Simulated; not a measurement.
# Rb: a two-dimensional strain map

This session takes Rb and sets out to map the energy over biaxial and axial strain.

Program: an electronic-structure code. Level of theory: DFT LDA, scalar-relativistic, plane waves, PAW. These are calculated values, not measurements.

1 further run of the same task is left out (set aside as unsound or not needed).

## Step 1: The structure to begin with

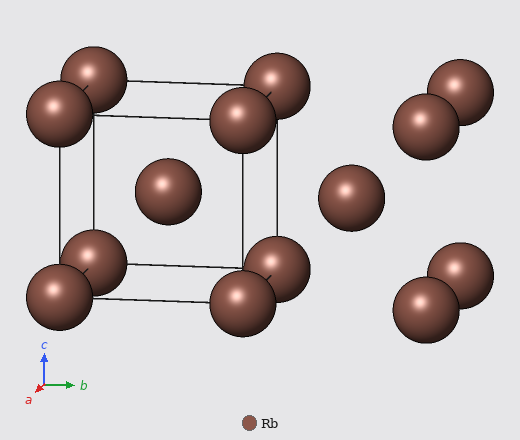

Start, viewed slightly off an axis; rubidium brown. 1×2×1 cells are drawn. Atoms on the faces are drawn again on the opposite ones. The cell drawn here is the conventional one.

As a file:

```
Rb
1.0
    -2.80600    2.80600    2.80600
     2.80600   -2.80600    2.80600
     2.80600    2.80600   -2.80600
Rb
1
Direct
  0.00000 0.00000 0.00000
```

The cell is taken as given, not relaxed at this level.

## Step 2: Zero of energy

Reference values: F = -3170.7471 eV; pressure -0.36 GPa; largest force 0.000 eV/Å; gap on the mesh none (metal). It was computed beforehand with the settings of the runs below.

## Step 3: Setting up a two-dimensional strain map

The cell is strained by p along both x and y and by q along z, with fractional coordinates fixed.

## Step 4: p = -0.080, q = -0.080

The input, input.yaml:

```yaml
crystal:
  lattice:
    - [-2.58152, 2.58152, 2.58152]
    - [2.58152, -2.58152, 2.58152]
    - [2.58152, 2.58152, -2.58152]
  atoms:
    - { symbol: Rb, position: [0.0, 0.0, 0.0] }
basis:
  ecutwfc: 420
kpoints:
  mp_grid: { grid: [12, 12, 12] }
hamiltonian:
  xc: lda
scf:
  occupations: { method: gaussian, width: 0.15 }
output:
  forces: true
  stress: true
  eigenvalues: true
```

On the command line:

```sh
$ dft run input.yaml --threads 1 --pin off --max-ram 1228MiB --backend cpu --events-out ev --progress --plain --runs-dir out
```

The log of the run, cut to the lines that bear on the results:

```text
Warning: RAYON_NUM_THREADS=1 ignored (pool sized by the plan → 1); use --threads N
[...]
Pseudopotentials: kind: paw
Pseudopotential: Rb, paw, valence charge 9, recommended cutoff 420 eV (normal), Rb.paw
Functional definition: SPW92
[...]
Crystal: 1 atoms, lattice volume = 68.816 Å³
Basis set: ecut = 420 eV, 1409 PW (Γ)
Bands: 9, of which v1, the nominal top of the filled ones, is band 5 counted from 1 (4 counted from 0)
Symmetry: 48 space group operations
Space group: Im-3m (ITA 229), of the structure as read, at distance tolerance 4.1e-5 Å
k-points: 72 of 1728
[...]
SCF iter   1: F=—  HF=-3170.746970 eV  |F-HF|=—  |Δ(HF+E_count)|=         —  Δρ=2.98e-3  dr2=2.33e-3  ethr=1.77e-3  ⟨swp⟩=6.5  Hψ=5216  notcnv=0
[...]
SCF iter   6: F=-3170.746508 eV  HF=-3170.746508 eV  |F-HF|=1.22e-9  |Δ(HF+E_count)|=   1.00e-7  Δρ=2.55e-6  dr2=6.69e-9  ethr=1.11e-9  ⟨swp⟩=6.7  Hψ=3583  notcnv=0
[...]
SCF converged after 6 iterations
Free energy (F): -3170.746508 eV
[...]
E sigma→0 (E₀):  -3170.740445 eV
Entropy (-TS):   -0.012126 eV (-12.126 meV/atom)
Fermi energy:    3.039040 eV
[...]
--- Forces (eV/Å), atoms counted from 1 ---
  atom   1  Rb     0.00000000    -0.00000000    -0.00000000
[...]
--- Stress (GPa, compression-positive) ---
        0.545471      -0.000000       0.000000
       -0.000000       0.545471       0.000000
        0.000000      -0.000000       0.545471
  P = ⅓ Tr σ = 0.5455 GPa (5.455 kbar)
--- Band table (eV; the first three rows and the last of 72) ---
  k-point 0: bands = ["-25.7141", "-9.6984", "-9.6984", "-9.6984", "0.6615", "6.8650", "6.8650", "6.8650", "8.0703"]
[...]
```

Wall time 2.6 s (1 thread of an Arm CPU, shared host); peak memory 0.3 GiB.

## Step 5: Point p = -0.080, q = 0.000

Edit input.yaml of step 4 so:

```diff
@@ -2,5 +2,5 @@
   lattice:
-    - [-2.58152, 2.58152, 2.58152]
-    - [2.58152, -2.58152, 2.58152]
-    - [2.58152, 2.58152, -2.58152]
+    - [-2.58152, 2.58152, 2.806]
+    - [2.58152, -2.58152, 2.806]
+    - [2.58152, 2.58152, -2.806]
   atoms:
```

On the command line:

```sh
$ dft run input.yaml --threads 1 --pin off --max-ram 1228MiB --backend cpu --events-out ev --progress --plain --runs-dir out
```

The log of the run, cut to the lines that bear on the results:

```text
Warning: RAYON_NUM_THREADS=1 ignored (pool sized by the plan → 1); use --threads N
[...]
[... 3 set-up lines as earlier in the session ...]
[...]
Crystal: 1 atoms, lattice volume = 74.799 Å³
Basis set: ecut = 420 eV, 1513 PW (Γ)
Bands: 9, of which v1, the nominal top of the filled ones, is band 5 counted from 1 (4 counted from 0)
Symmetry: 16 space group operations
Space group: I4/mmm (ITA 139), of the structure as read, at distance tolerance 4.2e-5 Å
k-points: 163 of 1728
[...]
SCF iter   1: F=—  HF=-3170.759110 eV  |F-HF|=—  |Δ(HF+E_count)|=         —  Δρ=2.86e-3  dr2=2.44e-3  ethr=1.77e-3  ⟨swp⟩=6.6  Hψ=11857  notcnv=0
[...]
SCF iter   6: F=-3170.758953 eV  HF=-3170.758953 eV  |F-HF|=1.26e-8  |Δ(HF+E_count)|=   1.19e-8  Δρ=6.45e-6  dr2=6.22e-8  ethr=1.11e-9  ⟨swp⟩=5.1  Hψ=8412  notcnv=0
[...]
SCF converged after 6 iterations
Free energy (F): -3170.758953 eV
[...]
E sigma→0 (E₀):  -3170.753420 eV
Entropy (-TS):   -0.011067 eV (-11.067 meV/atom)
Fermi energy:    2.605432 eV
[...]
--- Forces (eV/Å), atoms counted from 1 ---
  atom   1  Rb     0.00000000     0.00000000    -0.00000000
[...]
--- Stress (GPa, compression-positive) ---
        0.150090       0.000000       0.000000
        0.000000       0.150090       0.000000
       -0.000000      -0.000000       0.146541
  P = ⅓ Tr σ = 0.1489 GPa (1.489 kbar)
--- Band table (eV; the first three rows and the last of 163) ---
  k-point 0: bands = ["-26.1716", "-10.1768", "-10.1768", "-10.1757", "0.3479", "6.2393", "6.2393", "6.6928", "7.1620"]
[...]
```

It took 6.5 s on 1 thread of an Arm CPU, shared host; peak memory 0.37 GiB.

## Step 6: Point p = -0.080, q = 0.080

Edit input.yaml of step 5 so:

```diff
@@ -2,5 +2,5 @@
   lattice:
-    - [-2.58152, 2.58152, 2.806]
-    - [2.58152, -2.58152, 2.806]
-    - [2.58152, 2.58152, -2.806]
+    - [-2.58152, 2.58152, 3.03048]
+    - [2.58152, -2.58152, 3.03048]
+    - [2.58152, 2.58152, -3.03048]
   atoms:
```

On the command line:

```sh
$ dft run input.yaml --threads 1 --pin off --max-ram 1228MiB --backend cpu --events-out ev --progress --plain --runs-dir out
```

The log of the run, cut to the lines that bear on the results:

```text
Warning: RAYON_NUM_THREADS=1 ignored (pool sized by the plan → 1); use --threads N
[...]
[... 3 set-up lines as earlier in the session ...]
[...]
Crystal: 1 atoms, lattice volume = 80.783 Å³
Basis set: ecut = 420 eV, 1571 PW (Γ)
Bands: 9, of which v1, the nominal top of the filled ones, is band 5 counted from 1 (4 counted from 0)
[... 1 set-up line as earlier in the session ...]
Space group: I4/mmm (ITA 139), of the structure as read, at distance tolerance 4.3e-5 Å
k-points: 163 of 1728
[...]
SCF iter   1: F=—  HF=-3170.759363 eV  |F-HF|=—  |Δ(HF+E_count)|=         —  Δρ=2.76e-3  dr2=2.63e-3  ethr=1.77e-3  ⟨swp⟩=7.0  Hψ=11935  notcnv=0
[...]
SCF iter   6: F=-3170.759389 eV  HF=-3170.759389 eV  |F-HF|=3.45e-8  |Δ(HF+E_count)|=   1.52e-7  Δρ=6.96e-6  dr2=5.69e-8  ethr=1.11e-9  ⟨swp⟩=5.5  Hψ=8977  notcnv=0
[...]
SCF converged after 6 iterations
Free energy (F): -3170.759389 eV
[...]
E sigma→0 (E₀):  -3170.754090 eV
Entropy (-TS):   -0.010598 eV (-10.598 meV/atom)
Fermi energy:    2.234714 eV
[...]
--- Forces (eV/Å), atoms counted from 1 ---
  atom   1  Rb    -0.00000000     0.00000000     0.00000000
[...]
--- Stress (GPa, compression-positive) ---
       -0.134624       0.000000       0.000000
        0.000000      -0.134624       0.000000
        0.000000       0.000000      -0.102914
  P = ⅓ Tr σ = -0.1241 GPa (-1.241 kbar)
--- Band table (eV; the first three rows and the last of 163) ---
  k-point 0: bands = ["-26.5696", "-10.5893", "-10.5893", "-10.5874", "0.0888", "5.7615", "5.7615", "6.4131", "6.5397"]
[...]
```

Run time: 7.2 s. Hardware: 1 thread of an Arm CPU, shared host; peak memory 0.38 GiB.

## Step 7: At p = 0.000, q = -0.080

Edit input.yaml of step 6 so:

```diff
@@ -2,5 +2,5 @@
   lattice:
-    - [-2.58152, 2.58152, 3.03048]
-    - [2.58152, -2.58152, 3.03048]
-    - [2.58152, 2.58152, -3.03048]
+    - [-2.806, 2.806, 2.58152]
+    - [2.806, -2.806, 2.58152]
+    - [2.806, 2.806, -2.58152]
   atoms:
```

On the command line:

```sh
$ dft run input.yaml --threads 1 --pin off --max-ram 1228MiB --backend cpu --events-out ev --progress --plain --runs-dir out
```

The log of the run, cut to the lines that bear on the results:

```text
Warning: RAYON_NUM_THREADS=1 ignored (pool sized by the plan → 1); use --threads N
[...]
[... 3 set-up lines as earlier in the session ...]
[...]
Crystal: 1 atoms, lattice volume = 81.304 Å³
Basis set: ecut = 420 eV, 1609 PW (Γ)
Bands: 9, of which v1, the nominal top of the filled ones, is band 5 counted from 1 (4 counted from 0)
[... 2 set-up lines as earlier in the session ...]
k-points: 163 of 1728
[...]
SCF iter   1: F=—  HF=-3170.758293 eV  |F-HF|=—  |Δ(HF+E_count)|=         —  Δρ=2.76e-3  dr2=2.54e-3  ethr=1.77e-3  ⟨swp⟩=6.9  Hψ=11965  notcnv=0
[...]
SCF iter   6: F=-3170.758323 eV  HF=-3170.758323 eV  |F-HF|=3.28e-8  |Δ(HF+E_count)|=   1.50e-7  Δρ=6.88e-6  dr2=6.02e-8  ethr=1.11e-9  ⟨swp⟩=5.5  Hψ=8872  notcnv=0
[...]
SCF converged after 6 iterations
Free energy (F): -3170.758323 eV
[...]
E sigma→0 (E₀):  -3170.753053 eV
Entropy (-TS):   -0.010539 eV (-10.539 meV/atom)
Fermi energy:    2.201998 eV
[...]
--- Forces (eV/Å), atoms counted from 1 ---
  atom   1  Rb    -0.00000000    -0.00000000    -0.00000000
[...]
--- Stress (GPa, compression-positive) ---
       -0.158047       0.000000       0.000000
        0.000000      -0.158047       0.000000
        0.000000       0.000000      -0.117551
  P = ⅓ Tr σ = -0.1445 GPa (-1.445 kbar)
--- Band table (eV; the first three rows and the last of 163) ---
  k-point 0: bands = ["-26.6038", "-10.6238", "-10.6238", "-10.6225", "0.0687", "5.6054", "6.0784", "6.0784", "6.6250"]
[...]
```

It took 7 s on 1 thread of an Arm CPU, shared host; peak memory 0.38 GiB.

## Step 8: p = 0.000, q = 0.080

Edit input.yaml of step 7 so:

```diff
@@ -2,5 +2,5 @@
   lattice:
-    - [-2.806, 2.806, 2.58152]
-    - [2.806, -2.806, 2.58152]
-    - [2.806, 2.806, -2.58152]
+    - [-2.806, 2.806, 3.03048]
+    - [2.806, -2.806, 3.03048]
+    - [2.806, 2.806, -3.03048]
   atoms:
```

On the command line:

```sh
$ dft run input.yaml --threads 1 --pin off --max-ram 1228MiB --backend cpu --events-out ev --progress --plain --runs-dir out
```

The log of the run, cut to the lines that bear on the results:

```text
[...]
SCF converged after 6 iterations
Free energy (F): -3170.728093 eV
[...]
E sigma→0 (E₀):  -3170.722450 eV
Entropy (-TS):   -0.011286 eV (-11.286 meV/atom)
Fermi energy:    1.530963 eV
[...]
--- Forces (eV/Å), atoms counted from 1 ---
  atom   1  Rb     0.00000000    -0.00000000     0.00000000
[...]
--- Stress (GPa, compression-positive) ---
       -0.496933      -0.000000      -0.000000
       -0.000000      -0.496933       0.000000
       -0.000000       0.000000      -0.492320
  P = ⅓ Tr σ = -0.4954 GPa (-4.954 kbar)
--- Band table (eV; the first three rows and the last of 163) ---
  k-point 0: bands = ["-27.3653", "-11.4024", "-11.4024", "-11.4023", "-0.3854", "4.9801", "4.9801", "5.3300", "5.7619"]
[...]
```

It took 7.8 s on 1 thread of an Arm CPU, shared host; peak memory 0.4 GiB.

## Step 9: Point p = 0.080, q = -0.080

Edit input.yaml of step 8 so:

```diff
@@ -2,5 +2,5 @@
   lattice:
-    - [-2.806, 2.806, 3.03048]
-    - [2.806, -2.806, 3.03048]
-    - [2.806, 2.806, -3.03048]
+    - [-3.03048, 3.03048, 2.58152]
+    - [3.03048, -3.03048, 2.58152]
+    - [3.03048, 3.03048, -2.58152]
   atoms:
```

On the command line:

```sh
$ dft run input.yaml --threads 1 --pin off --max-ram 1228MiB --backend cpu --events-out ev --progress --plain --runs-dir out
```

The log of the run, cut to the lines that bear on the results:

```text
Warning: RAYON_NUM_THREADS=1 ignored (pool sized by the plan → 1); use --threads N
[...]
[... 3 set-up lines as earlier in the session ...]
[...]
Crystal: 1 atoms, lattice volume = 94.833 Å³
Basis set: ecut = 420 eV, 1881 PW (Γ)
Bands: 9, of which v1, the nominal top of the filled ones, is band 5 counted from 1 (4 counted from 0)
[... 1 set-up line as earlier in the session ...]
Space group: I4/mmm (ITA 139), of the structure as read, at distance tolerance 4.6e-5 Å
k-points: 163 of 1728
[...]
SCF iter   1: F=—  HF=-3170.727533 eV  |F-HF|=—  |Δ(HF+E_count)|=         —  Δρ=2.66e-3  dr2=3.50e-3  ethr=1.77e-3  ⟨swp⟩=7.4  Hψ=12069  notcnv=0
[...]
SCF iter   6: F=-3170.727948 eV  HF=-3170.727948 eV  |F-HF|=7.55e-8  |Δ(HF+E_count)|=   2.14e-7  Δρ=6.83e-6  dr2=7.03e-8  ethr=1.11e-9  ⟨swp⟩=5.7  Hψ=8632  notcnv=0
[...]
SCF converged after 6 iterations
Free energy (F): -3170.727948 eV
[...]
E sigma→0 (E₀):  -3170.722668 eV
Entropy (-TS):   -0.010560 eV (-10.560 meV/atom)
Fermi energy:    1.550155 eV
[...]
--- Forces (eV/Å), atoms counted from 1 ---
  atom   1  Rb    -0.00000000    -0.00000000     0.00000000
[...]
--- Stress (GPa, compression-positive) ---
       -0.511128       0.000000       0.000000
        0.000000      -0.511128      -0.000000
        0.000000      -0.000000      -0.397167
  P = ⅓ Tr σ = -0.4731 GPa (-4.731 kbar)
--- Band table (eV; the first three rows and the last of 163) ---
  k-point 0: bands = ["-27.3369", "-11.3748", "-11.3748", "-11.3701", "-0.3687", "4.6237", "5.4718", "5.4718", "5.4778"]
[...]
```

It took 8.3 s on 1 thread of an Arm CPU, shared host; peak memory 0.4 GiB.

## Step 10: p = 0.080, q = 0.000

Edit input.yaml of step 9 so:

```diff
@@ -2,5 +2,5 @@
   lattice:
-    - [-3.03048, 3.03048, 2.58152]
-    - [3.03048, -3.03048, 2.58152]
-    - [3.03048, 3.03048, -2.58152]
+    - [-3.03048, 3.03048, 2.806]
+    - [3.03048, -3.03048, 2.806]
+    - [3.03048, 3.03048, -2.806]
   atoms:
```

On the command line:

```sh
$ dft run input.yaml --threads 1 --pin off --max-ram 1228MiB --backend cpu --events-out ev --progress --plain --runs-dir out
```

The log of the run, cut to the lines that bear on the results:

```text
Warning: RAYON_NUM_THREADS=1 ignored (pool sized by the plan → 1); use --threads N
[...]
[... 3 set-up lines as earlier in the session ...]
[...]
Crystal: 1 atoms, lattice volume = 103.079 Å³
Basis set: ecut = 420 eV, 2049 PW (Γ)
Bands: 9, of which v1, the nominal top of the filled ones, is band 5 counted from 1 (4 counted from 0)
[... 1 set-up line as earlier in the session ...]
Space group: I4/mmm (ITA 139), of the structure as read, at distance tolerance 4.7e-5 Å
k-points: 163 of 1728
[...]
SCF iter   1: F=—  HF=-3170.701586 eV  |F-HF|=—  |Δ(HF+E_count)|=         —  Δρ=2.55e-3  dr2=3.09e-3  ethr=1.77e-3  ⟨swp⟩=7.8  Hψ=12305  notcnv=0
[...]
SCF iter   6: F=-3170.702003 eV  HF=-3170.702003 eV  |F-HF|=2.13e-8  |Δ(HF+E_count)|=   1.79e-7  Δρ=5.22e-6  dr2=6.41e-8  ethr=1.11e-9  ⟨swp⟩=5.4  Hψ=8648  notcnv=0
[...]
SCF converged after 6 iterations
Free energy (F): -3170.702003 eV
[...]
E sigma→0 (E₀):  -3170.696400 eV
Entropy (-TS):   -0.011206 eV (-11.206 meV/atom)
Fermi energy:    1.245522 eV
[...]
--- Forces (eV/Å), atoms counted from 1 ---
  atom   1  Rb     0.00000000     0.00000000     0.00000000
[...]
--- Stress (GPa, compression-positive) ---
       -0.588725       0.000000       0.000000
        0.000000      -0.588725      -0.000000
        0.000000       0.000000      -0.583044
  P = ⅓ Tr σ = -0.5868 GPa (-5.868 kbar)
--- Band table (eV; the first three rows and the last of 163) ---
  k-point 0: bands = ["-27.7010", "-11.7431", "-11.7431", "-11.7421", "-0.5695", "4.4954", "4.8602", "4.8602", "5.3526"]
[...]
```

Wall time 8.1 s (1 thread of an Arm CPU, shared host); peak memory 0.41 GiB.

## Step 11: p = 0.080, q = 0.080

Edit input.yaml of step 10 so:

```diff
@@ -2,5 +2,5 @@
   lattice:
-    - [-3.03048, 3.03048, 2.806]
-    - [3.03048, -3.03048, 2.806]
-    - [3.03048, 3.03048, -2.806]
+    - [-3.03048, 3.03048, 3.03048]
+    - [3.03048, -3.03048, 3.03048]
+    - [3.03048, 3.03048, -3.03048]
   atoms:
```

On the command line:

```sh
$ dft run input.yaml --threads 1 --pin off --max-ram 1228MiB --backend cpu --events-out ev --progress --plain --runs-dir out
```

The log of the run, cut to the lines that bear on the results:

```text
[...]
SCF converged after 7 iterations
Free energy (F): -3170.670090 eV
[...]
E sigma→0 (E₀):  -3170.664050 eV
Entropy (-TS):   -0.012079 eV (-12.079 meV/atom)
Fermi energy:    0.984958 eV
[...]
--- Forces (eV/Å), atoms counted from 1 ---
  atom   1  Rb     0.00000000    -0.00000000    -0.00000000
[...]
--- Stress (GPa, compression-positive) ---
       -0.645171       0.000000      -0.000000
       -0.000000      -0.645171      -0.000000
        0.000000       0.000000      -0.645171
  P = ⅓ Tr σ = -0.6452 GPa (-6.452 kbar)
--- Band table (eV; the first three rows and the last of 72) ---
  k-point 0: bands = ["-28.0187", "-12.0636", "-12.0636", "-12.0636", "-0.7347", "4.3852", "4.3852", "4.3852", "5.2216"]
[...]
```

Run time: 3.9 s. Hardware: 1 thread of an Arm CPU, shared host; peak memory 0.34 GiB.

## Step 12: p = -0.080, q = -0.040

Edit input.yaml of step 11 so:

```diff
@@ -2,5 +2,5 @@
   lattice:
-    - [-3.03048, 3.03048, 3.03048]
-    - [3.03048, -3.03048, 3.03048]
-    - [3.03048, 3.03048, -3.03048]
+    - [-2.58152, 2.58152, 2.69376]
+    - [2.58152, -2.58152, 2.69376]
+    - [2.58152, 2.58152, -2.69376]
   atoms:
```

On the command line:

```sh
$ dft run input.yaml --threads 1 --pin off --max-ram 1228MiB --backend cpu --events-out ev --progress --plain --runs-dir out
```

The log of the run, cut to the lines that bear on the results:

```text
[...]
SCF converged after 6 iterations
Free energy (F): -3170.754593 eV
[...]
E sigma→0 (E₀):  -3170.748805 eV
Entropy (-TS):   -0.011576 eV (-11.576 meV/atom)
Fermi energy:    2.812054 eV
[...]
--- Forces (eV/Å), atoms counted from 1 ---
  atom   1  Rb     0.00000000     0.00000000     0.00000000
[...]
--- Stress (GPa, compression-positive) ---
        0.329694       0.000000      -0.000000
        0.000000       0.329694       0.000000
       -0.000000       0.000000       0.327016
  P = ⅓ Tr σ = 0.3288 GPa (3.288 kbar)
--- Band table (eV; the first three rows and the last of 163) ---
  k-point 0: bands = ["-25.9511", "-9.9468", "-9.9468", "-9.9462", "0.4969", "6.5306", "6.5306", "6.7760", "7.5939"]
[...]
```

It took 5.8 s on 1 thread of an Arm CPU, shared host; peak memory 0.37 GiB.

## Step 13: At p = -0.080, q = 0.040

Edit input.yaml of step 12 so:

```diff
@@ -2,5 +2,5 @@
   lattice:
-    - [-2.58152, 2.58152, 2.69376]
-    - [2.58152, -2.58152, 2.69376]
-    - [2.58152, 2.58152, -2.69376]
+    - [-2.58152, 2.58152, 2.91824]
+    - [2.58152, -2.58152, 2.91824]
+    - [2.58152, 2.58152, -2.91824]
   atoms:
```

On the command line:

```sh
$ dft run input.yaml --threads 1 --pin off --max-ram 1228MiB --backend cpu --events-out ev --progress --plain --runs-dir out
```

The log of the run, cut to the lines that bear on the results:

```text
[...]
SCF converged after 6 iterations
Free energy (F): -3170.760322 eV
[...]
E sigma→0 (E₀):  -3170.754884 eV
Entropy (-TS):   -0.010876 eV (-10.876 meV/atom)
Fermi energy:    2.413950 eV
[...]
--- Forces (eV/Å), atoms counted from 1 ---
  atom   1  Rb    -0.00000000     0.00000000     0.00000000
[...]
--- Stress (GPa, compression-positive) ---
       -0.003476      -0.000000       0.000000
       -0.000000      -0.003476       0.000000
        0.000000       0.000000       0.006568
  P = ⅓ Tr σ = -0.0001 GPa (-0.001 kbar)
--- Band table (eV; the first three rows and the last of 163) ---
  k-point 0: bands = ["-26.3773", "-10.3904", "-10.3904", "-10.3888", "0.2125", "5.9847", "5.9847", "6.6144", "6.7698"]
[...]
```

Run time: 6.7 s. Hardware: 1 thread of an Arm CPU, shared host; peak memory 0.37 GiB.

## Step 14: All points together

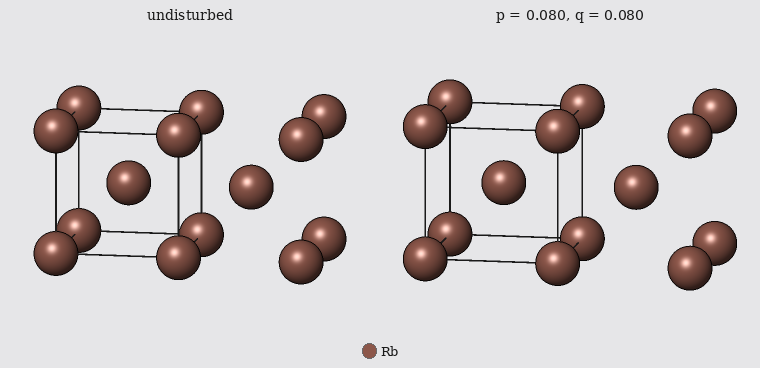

The undisturbed cell and the costliest point of the scan, at one scale, with neighbouring cells.

Energy above the undisturbed cell in meV/atom; points alike by symmetry are filled in, and a dash was not computed:

```
 p \ q  -0.080  -0.040  0.000  0.040  0.080
-0.080     0.6    -7.5  -11.8  -13.2  -12.3
-0.040       –       –      –      –      –
 0.000   -11.2       –    0.0      –   19.0
 0.040       –       –      –      –      –
 0.080    19.2       –   45.1      –   77.0
```

Pressure in GPa:

```
 p \ q  -0.080  -0.040  0.000  0.040  0.080
-0.080     0.5     0.3    0.1    0.0   -0.1
-0.040       –       –      –      –      –
 0.000    -0.1       –   -0.4      –   -0.5
 0.040       –       –      –      –      –
 0.080    -0.5       –   -0.6      –   -0.6
```

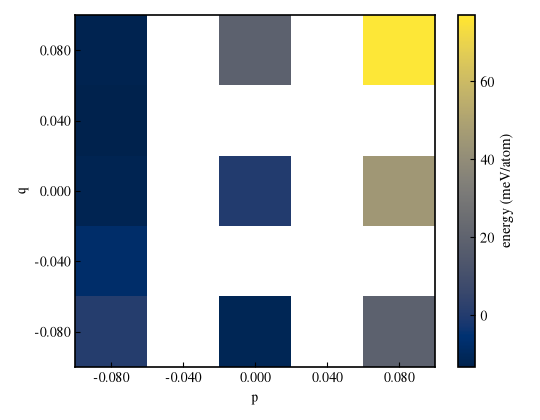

The energy map; blank cells were not computed.

## Step 15: Summary of results

| quantity | value |
| --- | --- |
| highest point | 77.0 meV/atom at (p, q) = (0.080, 0.080) |
| lowest point away from the origin | -13.2 meV/atom at (-0.080, 0.040) |

What this shows: Of the points run, the lowest is (-0.080, 0.040), 13.2 meV/atom below the undisturbed cell, which was taken as given and not relaxed at this level. At |p| = |q| = 0.080, points where p and q have the same sign cost 38.8 meV/atom on average, those of opposite sign 3.5: stretching in the plane is cheaper with a contraction along z.
